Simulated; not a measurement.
# Second-order quadrupolar lines: ²⁵Mg in MgF₂

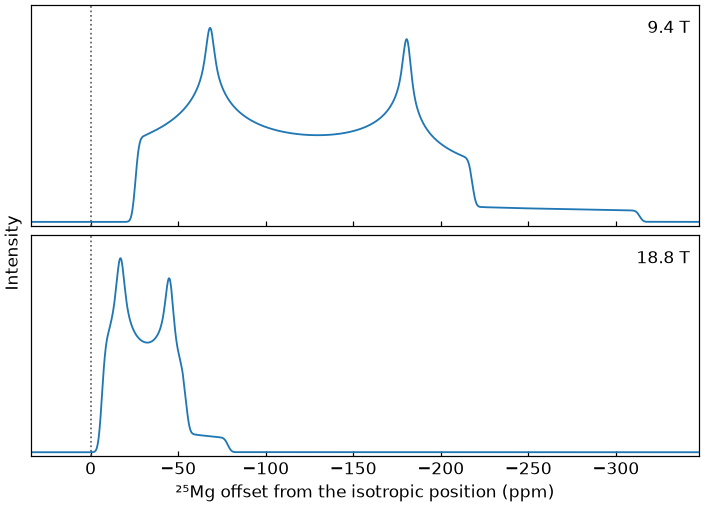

Sellaite (MgF₂), tetragonal, space group P4₂/mnm (No. 136). The field gradients at the nuclei come from a PBE calculation by the program. ²⁵Mg has spin 5/2. Drawn is its central transition under fast spinning, to second order in the quadrupolar coupling, with 3.8 ppm of broadening; dotted lines mark the isotropic shift.

| site | neighbours | atoms in the computed cell | C_Q (MHz) | η |
| --- | --- | --- | --- | --- |
| Mg | six F at 1.98 to 2.00 Å | 2 | 3.53 | 0.24 |

The steps and horns of the line aren't separate sites; they belong to crystallites turned differently against the field. The second-order effect pulls the line to the right of its isotropic position, the centre of gravity of Mg by 126.6 ppm at 9.4 T and by 31.7 ppm at 18.8 T. In ppm it falls with the square of the field, so the width shrinks by the same factor, 4.0. Measured: C_Q = 3.51 MHz, against 3.53 MHz here, in “NMR parameters in alkali, alkaline earth and rare earth fluorides from first principle calculations” (2011, arXiv:1105.1645).

Measured cost: 0.76 s on 4 threads of Arm Neoverse V2, shared host (SCF and fields at the nuclei, PBE, MgF2, 6 atoms, k-mesh 4×4×6, cutoff 420 eV).
